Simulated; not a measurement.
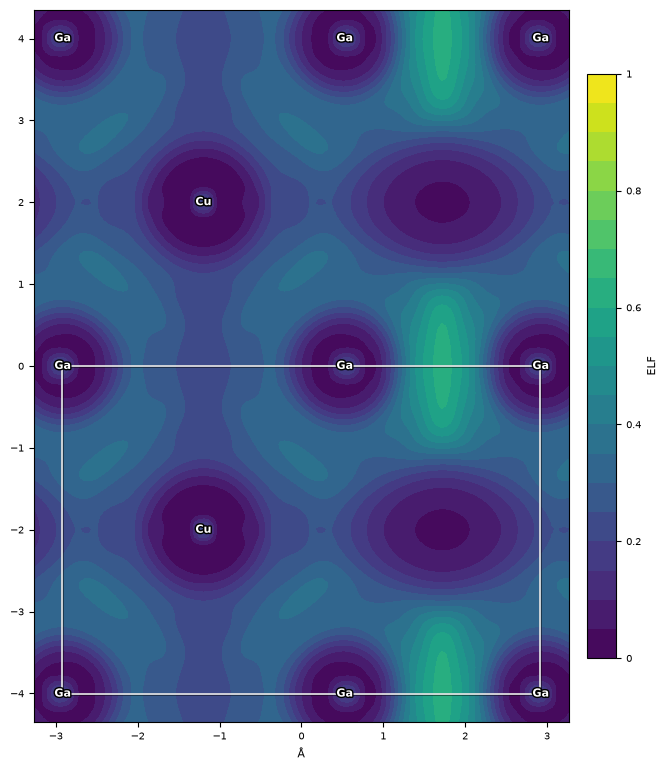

Ga$_{2}$Cu. Electron localisation function on the (11̄0) plane of the conventional cell.

Space group P4/mmm; not relaxed (largest force 0.9 eV/Å); computed pressure about −5 GPa in this cell.

These are results of an electronic-structure code, Kohn-Sham DFT of a periodic cell, revPBE with D4, all-electron PAW datasets made for the crystal, not measurements.

In a PAW calculation such maps are meaningful between the atoms, not at the nuclei.

> Read the bonding off the picture.

Atoms in the plane: Ga and Cu. Ga–Ga (2.39 Å): the ELF peaks at about 0.60 between the atoms. Ga–Cu (2.64 Å): the ELF is about 0.35 at the midpoint.

> Metal or insulator at this level of theory?

It is gapless in this calculation (a metal or semimetal).

Timing: the run behind this (3 atoms in its input) took 11 s (wall time) on 2 threads of Intel Xeon at 2.7 GHz, with a peak memory of 0.58 GiB. The host was shared, and the program was a development build.
